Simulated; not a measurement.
Geometry relaxation, with input and output: CH₆Cl₂Si₂

- system: CH₆Cl₂Si₂
- method: RKS PBE0-D4/def2-TZVP

Figures and captions count atoms from 1; the log counts them from 0 in places.

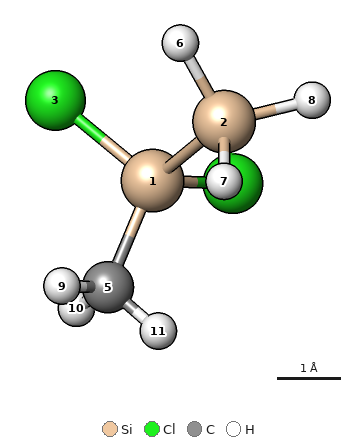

Fig. 1: The structure as given in the input (ball-and-stick view, seen at a tilt; atoms are numbered from 1 in the order of the input).

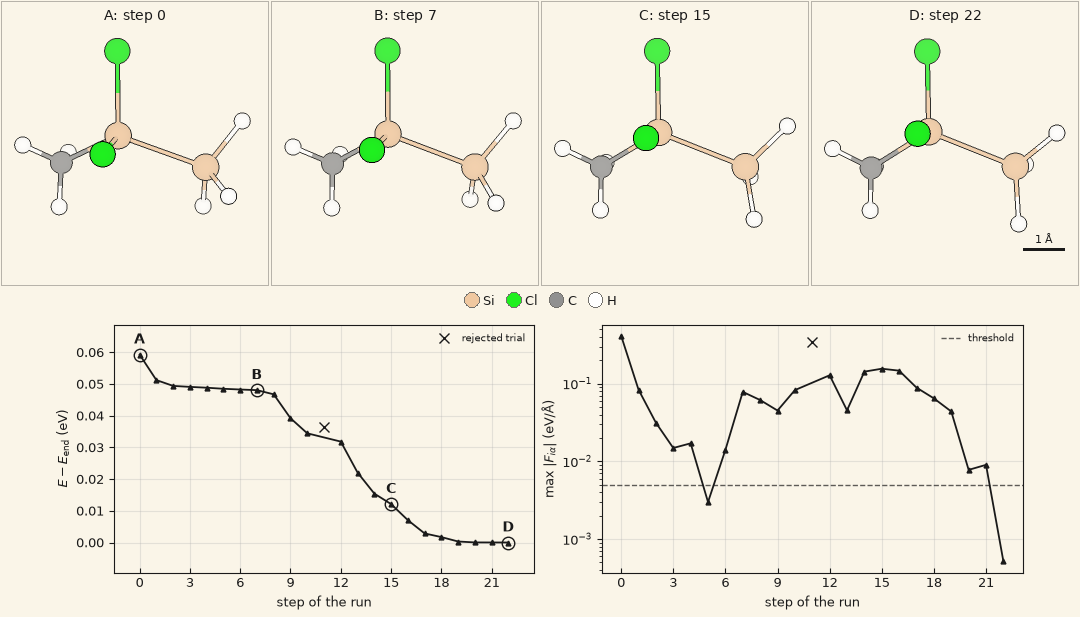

Fig. 2: Frames of the relaxation (ball-and-stick view, seen at a tilt) above the curves, on which the letters mark them (the first geometry is step 0 here and step 1 in the log).

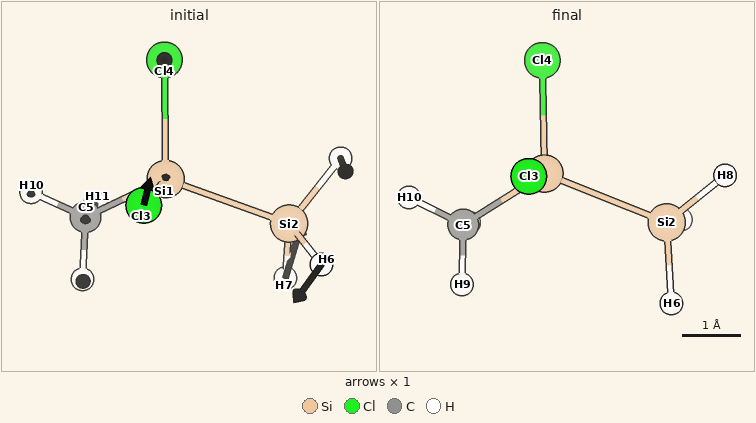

Fig. 3: Before (left) and after (right) the relaxation, at one scale (ball-and-stick view, seen at a tilt). The black arrows give the displacements, at true length. H7 moves most after the best rigid fit: 1.11 Å. By element the largest moves are H 1.11 Å, Cl 0.56 Å, C 0.19 Å, Si 0.12 Å. Distances before and after: Si1–Cl4 2.080 → 2.061 Å, Si1–Si2 2.345 → 2.337 Å, Si1–Cl3 2.066 → 2.061 Å. Among the angles that change: Cl3–Si1–Cl4 105.9° → 108.0°. The energy falls by 0.059 eV in 22 geometry steps. The largest force component goes from 0.41 to 0.00052 eV/Å. The line search rejected the trial step at point 11 (counted from 0) and went back. (Atoms are counted from 1 in the order of the input.)

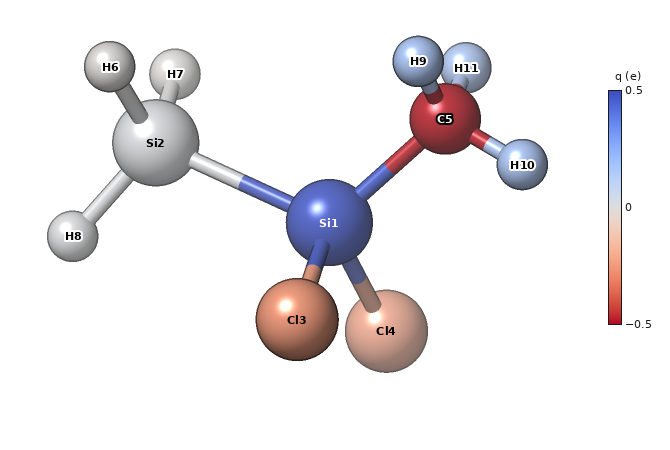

Fig. 4: Mulliken charges, as the colour of each atom (ball-and-stick view, seen at a tilt; atoms are numbered from 1 in the order of the input; Mulliken charges depend strongly on the basis). By element: Si +0.01 to +0.47, Cl −0.23, C −0.47 and H 0.00 to +0.16 e.

These pictures come from the run below.

**Input**
```yaml
crystal:
  periodic: [false, false, false]
  atoms:
    - {symbol: Si, position_ang: [-0.196504, -0.079170, -1.109584]}
    - {symbol: Si, position_ang: [0.802893, -1.649011, 0.317324]}
    - {symbol: Cl, position_ang: [0.193668, -0.641022, -3.058818]}
    - {symbol: Cl, position_ang: [-2.262210, -0.182196, -0.890895]}
    - {symbol: C, position_ang: [0.329007, 1.683638, -0.902413]}
    - {symbol: H, position_ang: [1.555837, -2.639165, -0.499609]}
    - {symbol: H, position_ang: [1.755711, -0.972674, 1.235621]}
    - {symbol: H, position_ang: [-0.229365, -2.373399, 1.102438]}
    - {symbol: H, position_ang: [1.402533, 1.771994, -1.086696]}
    - {symbol: H, position_ang: [-0.200892, 2.322119, -1.612297]}
    - {symbol: H, position_ang: [0.114952, 2.010072, 0.116770]}
basis:
  gaussian: {orbitals: def2-TZVP}
hamiltonian: {xc: pbe0, dispersion: d4}
relax: {f_tol: 0.005, max_steps: 200}
```

Launched with:
```bash
dft run in.yaml --threads 4 --pin off --events-out ev --progress --plain --max-ram 66560MiB --backend cuda --devices 0, --max-vram 37GiB
```

**Log**
```
Functional definition: PBE0
  name "PBE0"
  cite "Adamo & Barone, J. Chem. Phys. 110, 6158 (1999) doi:10.1063/1.478522"
  cite "Perdew, Burke & Ernzerhof, Phys. Rev. Lett. 77, 3865 (1996) doi:10.1103/PhysRevLett.77.3865"
  parent pbe
  parameter a = 0.25
  parameter kappa = 0.804
  parameter beta = 0.06672455060314922
  exchange = (1 - a)*pbe_x(kappa = kappa, mu = beta*pi^2/3) + a*exact_x
  correlation = pbe_c(beta = beta)
1516 factors; their error is unknown
mean field evaluation 1: about -41918.6706 eV, gradient 4.9e1 eV
mean field evaluation 2: about -41917.0262 eV, gradient 5.1e1 eV
mean field evaluation 4: about -41923.9325 eV, gradient 2.4e0 eV
mean field evaluation 8: about -41923.9427 eV, gradient 2.7e-2 eV
mean field evaluation 16: about -41924.0788 eV, gradient 6.3e-5 eV
mean field -41924.07880081 eV, -1540.6814787685 hartree, gradient 6.3e-5 eV, S^2 0.000000; 0 other end points of the search recorded, 0 dependent functions left out
the calculation of the forces begins
reference -41924.07883774 eV, -1540.6814801257 hartree; 37, 37 occupied and 178, 178 virtual orbitals, 1516 factors
relax step   1: F+E_penalty+E_count = -41924.37240320 eV  Δ(F+E_penalty+E_count) = +0.000e0 eV  max|allowed force component| = 4.125e-1 eV/Å  Δτ_max = 0.0000 Å  (27 SCF iters, accepted)
these checks for a lower state are left out or cut short: starts, cluster_reference, orbital_swaps, neighbouring_geometries, increment
1516 factors; their error is unknown
mean field -41924.08614635 eV, -1540.6817487121 hartree, gradient 2.5e-5 eV, S^2 0.000000; 0 other end points of the search recorded, 0 dependent functions left out
[... from here on the field's lines of each further geometry are left out, up to the last ...]
relax step   2: F+E_penalty+E_count = -41924.38044768 eV  Δ(F+E_penalty+E_count) = -8.044e-3 eV  max|allowed force component| = 8.361e-2 eV/Å  Δτ_max = 0.0355 Å  (29 SCF iters, accepted)
relax step   3: F+E_penalty+E_count = -41924.38228412 eV  Δ(F+E_penalty+E_count) = -1.836e-3 eV  max|allowed force component| = 3.140e-2 eV/Å  Δτ_max = 0.0199 Å  (30 SCF iters, accepted)
relax step   4: F+E_penalty+E_count = -41924.38259495 eV  Δ(F+E_penalty+E_count) = -3.108e-4 eV  max|allowed force component| = 1.484e-2 eV/Å  Δτ_max = 0.0105 Å  (31 SCF iters, accepted)
relax step   5: F+E_penalty+E_count = -41924.38285582 eV  Δ(F+E_penalty+E_count) = -2.609e-4 eV  max|allowed force component| = 1.704e-2 eV/Å  Δτ_max = 0.0280 Å  (30 SCF iters, accepted)
relax step   6: F+E_penalty+E_count = -41924.38319359 eV  Δ(F+E_penalty+E_count) = -3.378e-4 eV  max|allowed force component| = 2.991e-3 eV/Å  Δτ_max = 0.0325 Å  (29 SCF iters, accepted)
relax step   7: F+E_penalty+E_count = -41924.38342538 eV  Δ(F+E_penalty+E_count) = -2.318e-4 eV  max|allowed force component| = 1.400e-2 eV/Å  Δτ_max = 0.0263 Å  (30 SCF iters, accepted)
relax step   8: F+E_penalty+E_count = -41924.38362595 eV  Δ(F+E_penalty+E_count) = -2.006e-4 eV  max|allowed force component| = 7.829e-2 eV/Å  Δτ_max = 0.1105 Å  (28 SCF iters, accepted)
relax step   9: F+E_penalty+E_count = -41924.38494557 eV  Δ(F+E_penalty+E_count) = -1.320e-3 eV  max|allowed force component| = 6.144e-2 eV/Å  Δτ_max = 0.0224 Å  (30 SCF iters, accepted)
relax step  10: F+E_penalty+E_count = -41924.39247567 eV  Δ(F+E_penalty+E_count) = -7.530e-3 eV  max|allowed force component| = 4.503e-2 eV/Å  Δτ_max = 0.1580 Å  (28 SCF iters, accepted)
relax step  11: F+E_penalty+E_count = -41924.39723580 eV  Δ(F+E_penalty+E_count) = -4.760e-3 eV  max|allowed force component| = 8.248e-2 eV/Å  Δτ_max = 0.1042 Å  (28 SCF iters, accepted)
relax step  12: F+E_penalty+E_count = -41924.39537669 eV  Δ(F+E_penalty+E_count) = +1.859e-3 eV  max|allowed force component| = 3.412e-1 eV/Å  Δτ_max = 0.1957 Å  (28 SCF iters, rejected (line search))
relax step  13: F+E_penalty+E_count = -41924.39985545 eV  Δ(F+E_penalty+E_count) = -2.620e-3 eV  max|allowed force component| = 1.280e-1 eV/Å  Δτ_max = 0.0978 Å  (29 SCF iters, accepted)
relax step  14: F+E_penalty+E_count = -41924.40961580 eV  Δ(F+E_penalty+E_count) = -9.760e-3 eV  max|allowed force component| = 4.527e-2 eV/Å  Δτ_max = 0.0990 Å  (28 SCF iters, accepted)
relax step  15: F+E_penalty+E_count = -41924.41625579 eV  Δ(F+E_penalty+E_count) = -6.640e-3 eV  max|allowed force component| = 1.425e-1 eV/Å  Δτ_max = 0.1463 Å  (28 SCF iters, accepted)
relax step  16: F+E_penalty+E_count = -41924.41956423 eV  Δ(F+E_penalty+E_count) = -3.308e-3 eV  max|allowed force component| = 1.554e-1 eV/Å  Δτ_max = 0.0653 Å  (29 SCF iters, accepted)
relax step  17: F+E_penalty+E_count = -41924.42462572 eV  Δ(F+E_penalty+E_count) = -5.061e-3 eV  max|allowed force component| = 1.468e-1 eV/Å  Δτ_max = 0.0947 Å  (28 SCF iters, accepted)
relax step  18: F+E_penalty+E_count = -41924.42882106 eV  Δ(F+E_penalty+E_count) = -4.195e-3 eV  max|allowed force component| = 8.879e-2 eV/Å  Δτ_max = 0.0852 Å  (29 SCF iters, accepted)
relax step  19: F+E_penalty+E_count = -41924.42997717 eV  Δ(F+E_penalty+E_count) = -1.156e-3 eV  max|allowed force component| = 6.455e-2 eV/Å  Δτ_max = 0.1177 Å  (28 SCF iters, accepted)
relax step  20: F+E_penalty+E_count = -41924.43137011 eV  Δ(F+E_penalty+E_count) = -1.393e-3 eV  max|allowed force component| = 4.376e-2 eV/Å  Δτ_max = 0.0319 Å  (30 SCF iters, accepted)
relax step  21: F+E_penalty+E_count = -41924.43166062 eV  Δ(F+E_penalty+E_count) = -2.905e-4 eV  max|allowed force component| = 7.763e-3 eV/Å  Δτ_max = 0.0131 Å  (30 SCF iters, accepted)
relax step  22: F+E_penalty+E_count = -41924.43167114 eV  Δ(F+E_penalty+E_count) = -1.052e-5 eV  max|allowed force component| = 9.008e-3 eV/Å  Δτ_max = 0.0052 Å  (23 SCF iters, accepted)
the calculation of the forces begins
reference -41924.13715861 eV, -1540.6836233781 hartree; 37, 37 occupied and 178, 178 virtual orbitals, 1516 factors
relax step  23: F+E_penalty+E_count = -41924.43168836 eV  Δ(F+E_penalty+E_count) = -1.722e-5 eV  max|allowed force component| = 5.175e-4 eV/Å  Δτ_max = 0.0028 Å  (22 SCF iters, accepted)
1516 factors; their error is unknown
mean field -41924.13712192 eV, -1540.6836220297 hartree, gradient 1.7e-5 eV, S^2 0.000000; 1 other end points of the search recorded, 0 dependent functions left out
the calculation of the forces begins
reference -41924.13715861 eV, -1540.6836233781 hartree; 37, 37 occupied and 178, 178 virtual orbitals, 1516 factors
Total energy: -41924.43172506 eV, -1540.6944484954 hartree
Atom 0 at    -0.294434    -0.059946    -1.021986 Å, force    -0.000079     0.000257    -0.000190 eV/Å
Atom 1 at     0.775131    -1.639346     0.327933 Å, force     0.000053    -0.000517     0.000291 eV/Å
Atom 2 at    -0.331428    -0.794435    -2.947207 Å, force     0.000065     0.000077    -0.000106 eV/Å
Atom 3 at    -2.241517     0.115089    -0.369664 Å, force    -0.000292     0.000296     0.000261 eV/Å
Atom 4 at     0.471040     1.628539    -1.050179 Å, force    -0.000270     0.000080    -0.000476 eV/Å
Atom 5 at     2.173868    -1.828193    -0.141076 Å, force     0.000087     0.000297     0.000180 eV/Å
Atom 6 at     0.793529    -1.158884     1.735407 Å, force    -0.000122    -0.000103     0.000016 eV/Å
Atom 7 at     0.041818    -2.927780     0.248159 Å, force     0.000172    -0.000098    -0.000179 eV/Å
Atom 8 at     1.498226     1.571281    -1.417786 Å, force     0.000097     0.000082    -0.000125 eV/Å
Atom 9 at    -0.099584     2.288825    -1.706923 Å, force     0.000159    -0.000483     0.000294 eV/Å
Atom 10 at     0.478981     2.056037    -0.044837 Å, force     0.000130     0.000112     0.000036 eV/Å
Dipole moment:     0.320397     0.200732     0.166567 e Å
```

**Trajectory as extended XYZ (Å, eV, eV/Å), 10 of the 23 frames kept, from step=1 to step=23**
```
11
Properties=species:S:1:pos:R:3:forces:R:3 step=1 energy=-41924.37240
Si   -0.1965   -0.0792   -1.1096   -0.4125  -0.0569  -0.2494
Si    0.8029   -1.6490    0.3173    0.0571  -0.1895  -0.0340
Cl    0.1937   -0.6410   -3.0588    0.0525   0.0103   0.0675
Cl   -2.2622   -0.1822   -0.8909    0.3010   0.0288   0.0588
C     0.3290    1.6836   -0.9024    0.0579  -0.0641   0.0073
H     1.5558   -2.6392   -0.4996   -0.0114   0.0576   0.0033
H     1.7557   -0.9727    1.2356   -0.0114   0.0445   0.0403
H    -0.2294   -2.3734    1.1024   -0.0107   0.0665   0.0244
H     1.4025    1.7720   -1.0867    0.0016   0.0166   0.0295
H    -0.2009    2.3221   -1.6123   -0.0221  -0.0023   0.0425
H     0.1150    2.0101    0.1168   -0.0021   0.0884   0.0099
11
Properties=species:S:1:pos:R:3:forces:R:3 step=3 energy=-41924.38228
Si   -0.2081   -0.0870   -1.1283    0.0016  -0.0314   0.0064
Si    0.8025   -1.6545    0.3032    0.0020   0.0038  -0.0070
Cl    0.2051   -0.6426   -3.0688   -0.0088   0.0090  -0.0226
Cl   -2.2490   -0.1794   -0.8636   -0.0130   0.0016  -0.0028
C     0.3290    1.6722   -0.8987    0.0295  -0.0134  -0.0022
H     1.5658   -2.6426   -0.5021   -0.0032   0.0046   0.0126
H     1.7375   -0.9502    1.2223    0.0030   0.0053   0.0042
H    -0.2348   -2.3506    1.1063    0.0017  -0.0001  -0.0007
H     1.4042    1.7610   -1.0719   -0.0026   0.0064   0.0056
H    -0.1946    2.3202   -1.6045   -0.0058   0.0048   0.0020
H     0.1082    2.0046    0.1180   -0.0043   0.0094   0.0045
11
Properties=species:S:1:pos:R:3:forces:R:3 step=6 energy=-41924.38319
Si   -0.2165   -0.0919   -1.1337    0.0009   0.0015   0.0005
Si    0.8020   -1.6502    0.3015   -0.0017   0.0004  -0.0030
Cl    0.1650   -0.6414   -3.0828   -0.0027  -0.0015   0.0009
Cl   -2.2557   -0.1657   -0.8463   -0.0002  -0.0007   0.0011
C     0.3397    1.6617   -0.9014   -0.0005  -0.0029   0.0017
H     1.6120   -2.6135   -0.4872    0.0022   0.0021   0.0007
H     1.6951   -0.9232    1.2449   -0.0020   0.0006   0.0028
H    -0.2338   -2.3785    1.0773    0.0002  -0.0028  -0.0017
H     1.4154    1.7428   -1.0742    0.0018   0.0011  -0.0007
H    -0.1796    2.3181   -1.6029    0.0009   0.0010  -0.0009
H     0.1222    1.9929    0.1168    0.0012   0.0012  -0.0014
11
Properties=species:S:1:pos:R:3:forces:R:3 step=8 energy=-41924.38363
Si   -0.2368   -0.0961   -1.1406   -0.0270   0.0373   0.0131
Si    0.7961   -1.6386    0.2989    0.0671  -0.0573   0.0433
Cl    0.0872   -0.6558   -3.0960   -0.0013  -0.0112   0.0039
Cl   -2.2709   -0.1388   -0.8013    0.0385   0.0066  -0.0051
C     0.3610    1.6462   -0.9135    0.0012  -0.0464   0.0395
H     1.7174   -2.5294   -0.4656   -0.0714   0.0783   0.0640
H     1.5877   -0.8691    1.3078   -0.0631  -0.0743  -0.0654
H    -0.2323   -2.4550    1.0027    0.0659   0.0406  -0.0485
H     1.4369    1.6968   -1.1000   -0.0179   0.0161  -0.0025
H    -0.1502    2.3275   -1.5964   -0.0023  -0.0087  -0.0005
H     0.1695    1.9633    0.1158    0.0101   0.0190  -0.0418
11
Properties=species:S:1:pos:R:3:forces:R:3 step=11 energy=-41924.39724
Si   -0.2448   -0.0824   -1.1029   -0.0264  -0.0008   0.0090
Si    0.7865   -1.6484    0.3081    0.0825  -0.0765   0.0702
Cl   -0.0107   -0.7030   -3.0549   -0.0190   0.0049   0.0279
Cl   -2.2614   -0.0639   -0.6742    0.0121   0.0032  -0.0099
C     0.3900    1.6541   -0.9529    0.0239  -0.0034   0.0101
H     1.8672   -2.3611   -0.4328   -0.0614   0.0621   0.0501
H     1.3921   -0.9301    1.4702   -0.0556  -0.0424  -0.0712
H    -0.2083   -2.6366    0.8132    0.0511   0.0742  -0.0632
H     1.4579    1.6907   -1.1825   -0.0124  -0.0006  -0.0041
H    -0.1408    2.3114   -1.6453    0.0045  -0.0104   0.0027
H     0.2382    2.0206    0.0658    0.0007  -0.0104  -0.0216
11
Properties=species:S:1:pos:R:3:forces:R:3 step=13 energy=-41924.39986
Si   -0.2650   -0.0829   -1.0831    0.1280   0.0146  -0.0115
Si    0.8053   -1.6398    0.3036   -0.1248  -0.0086   0.0458
Cl   -0.0544   -0.7317   -3.0264   -0.0305  -0.0017  -0.0442
Cl   -2.2771   -0.0351   -0.6439    0.0375  -0.0105   0.0231
C     0.4013    1.6426   -0.9569   -0.0626   0.0288  -0.0436
H     1.9290   -2.2983   -0.4128   -0.0118   0.0339  -0.0001
H     1.3318   -0.9389    1.5078   -0.0149  -0.0260  -0.0063
H    -0.2028   -2.6503    0.7165    0.0619  -0.0407   0.0199
H     1.4665    1.6665   -1.1966    0.0082  -0.0281  -0.0006
H    -0.1279    2.2965   -1.6531    0.0027   0.0271  -0.0028
H     0.2588    2.0227    0.0568    0.0063   0.0111   0.0203
11
Properties=species:S:1:pos:R:3:forces:R:3 step=16 energy=-41924.41956
Si   -0.2739   -0.0722   -1.0560   -0.0276   0.0362  -0.0492
Si    0.7875   -1.6414    0.3171    0.0478  -0.1445   0.1093
Cl   -0.2045   -0.7566   -2.9999    0.0134  -0.0073   0.0261
Cl   -2.2589    0.0338   -0.5077    0.0324  -0.0027   0.0261
C     0.4360    1.6411   -1.0052    0.0154  -0.0098   0.0164
H     2.0787   -2.0727   -0.3044   -0.1477   0.0677   0.0721
H     1.0709   -1.0232    1.6519   -0.0469  -0.0735  -0.1554
H    -0.1072   -2.8266    0.4966    0.1254   0.1476  -0.0308
H     1.4872    1.6271   -1.3050   -0.0220  -0.0010   0.0076
H    -0.1129    2.2978   -1.6838   -0.0008  -0.0087   0.0003
H     0.3627    2.0441    0.0084    0.0107  -0.0041  -0.0225
11
Properties=species:S:1:pos:R:3:forces:R:3 step=18 energy=-41924.42882
Si   -0.2883   -0.0656   -1.0382    0.0437   0.0329   0.0159
Si    0.7780   -1.6379    0.3251    0.0198  -0.0638   0.0589
Cl   -0.2645   -0.7811   -2.9702   -0.0056  -0.0080  -0.0018
Cl   -2.2532    0.0789   -0.4371   -0.0047   0.0003   0.0093
C     0.4555    1.6343   -1.0297    0.0302  -0.0038   0.0139
H     2.1330   -1.9327   -0.2218   -0.0572   0.0194   0.0233
H     0.9204   -1.0984    1.7097   -0.0226  -0.0213  -0.0888
H    -0.0321   -2.8867    0.3599    0.0459   0.0594  -0.0082
H     1.4911    1.5986   -1.3809   -0.0525  -0.0057   0.0184
H    -0.1144    2.2939   -1.6881    0.0071   0.0059   0.0090
H     0.4401    2.0478   -0.0169   -0.0043  -0.0155  -0.0499
11
Properties=species:S:1:pos:R:3:forces:R:3 step=21 energy=-41924.43166
Si   -0.2929   -0.0596   -1.0217   -0.0043  -0.0072  -0.0078
Si    0.7757   -1.6402    0.3278    0.0010   0.0023   0.0003
Cl   -0.3292   -0.7928   -2.9475   -0.0011  -0.0027   0.0004
Cl   -2.2400    0.1133   -0.3686    0.0009   0.0010  -0.0008
C     0.4703    1.6295   -1.0506    0.0012   0.0033   0.0057
H     2.1729   -1.8345   -0.1436   -0.0001   0.0012   0.0006
H     0.7981   -1.1577    1.7346    0.0001  -0.0014  -0.0012
H     0.0379   -2.9262    0.2509   -0.0001   0.0001   0.0001
H     1.4989    1.5739   -1.4143   -0.0002  -0.0012   0.0016
H    -0.0990    2.2883   -1.7100   -0.0015  -0.0016   0.0019
H     0.4731    2.0572   -0.0453    0.0041   0.0062  -0.0007
11
Properties=species:S:1:pos:R:3:forces:R:3 step=23 energy=-41924.43169
Si   -0.2944   -0.0599   -1.0220   -0.0001   0.0003  -0.0002
Si    0.7751   -1.6393    0.3279    0.0001  -0.0005   0.0003
Cl   -0.3314   -0.7944   -2.9472    0.0001   0.0001  -0.0001
Cl   -2.2415    0.1151   -0.3697   -0.0003   0.0003   0.0003
C     0.4710    1.6285   -1.0502   -0.0003   0.0001  -0.0005
H     2.1739   -1.8282   -0.1411    0.0001   0.0003   0.0002
H     0.7935   -1.1589    1.7354   -0.0001  -0.0001   0.0000
H     0.0418   -2.9278    0.2482    0.0002  -0.0001  -0.0002
H     1.4982    1.5713   -1.4178    0.0001   0.0001  -0.0001
H    -0.0996    2.2888   -1.7069    0.0002  -0.0005   0.0003
H     0.4790    2.0560   -0.0448    0.0001   0.0001   0.0000
```

**Results in brief**

```tsv
quantity	value
outcome	converged
total energy	−41924.4317 eV
mean-field energy	−41924.1372 eV
dispersion energy	−0.2946 eV
SCF solution under orbital rotations	stable
largest force (length of the vector) at the end	0.001 eV/Å
dipole moment	1.98 D
hardware	4 CPU threads and a GPU, shared host
wall time	47 s (CPU time 61 s)
peak memory	0.89 GiB
```

Hardware: one NVIDIA H100 GPU, with 4 threads of AMD EPYC 7R13. The machine and GPU were shared, and the program was a development build.
